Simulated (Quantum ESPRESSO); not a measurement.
# CaC₂: infrared and Raman lines

CaC₂ in the tetragonal space group I4/mmm, with a = 3.756 Å and c = 6.273 Å. The modes were computed with LDA in Quantum ESPRESSO (a plane-wave cutoff of 1007 eV and 8 × 8 × 8 k-points), at the computed lattice constants. Each line is drawn with a width of 10 cm⁻¹, chosen for the plot; the lines are those of transverse modes, and the longitudinal ones of polar modes lie higher.

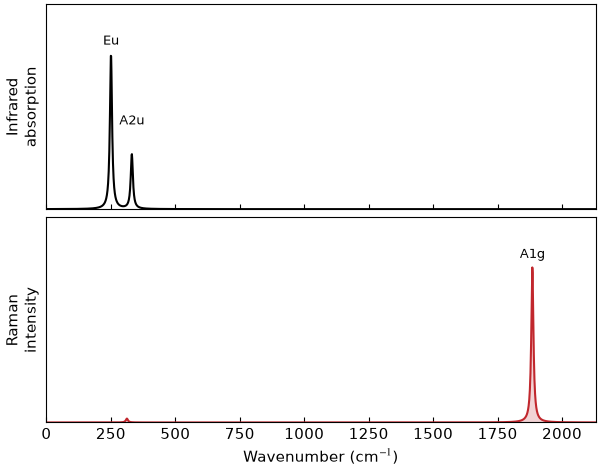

Of the 9 modes at the zone centre three are acoustic. The other 6 lie at four frequencies. The strongest infrared line is the Eu one at 250.5 cm⁻¹. In the Raman spectrum the A1g mode at 1884.8 cm⁻¹ stands out. The crystal has a centre of inversion, so no mode shows in both spectra.

```
frequency (cm⁻¹)  modes  symmetry  infrared (strongest = 100)  Raman (strongest = 100)
           250.5      2        Eu                         100                        0
           312.2      2        Eg                           0                      2.5
           331.3      1       A2u                          35                        0
          1884.8      1       A1g                           0                      100
```

The run says nothing on whether this crystal structure is the stable one.

Measured cost of this study's runs, whether or not they are used above (LDA, CaC2, 3 atoms, k-mesh 8×8×8, cutoff 74 Ry), on shared hosts:

| program | run | hardware | wall time |
| --- | --- | --- | --- |
| Quantum ESPRESSO's pw.x | SCF | 8 MPI ranks of Arm Neoverse V2 | 9.2 s |
| Quantum ESPRESSO's ph.x | phonons by linear response | 8 MPI ranks of Arm Neoverse V2 | 8.9 min |
| Quantum ESPRESSO's dynmat.x | zone-centre modes, IR and Raman | 1 thread of Arm Neoverse V2 | 0.47 s |

Each time is that of one step. Some steps read the files of earlier runs, which need not all be listed here.

[This study's Quantum ESPRESSO runs used a patched development version (8.0dev).]
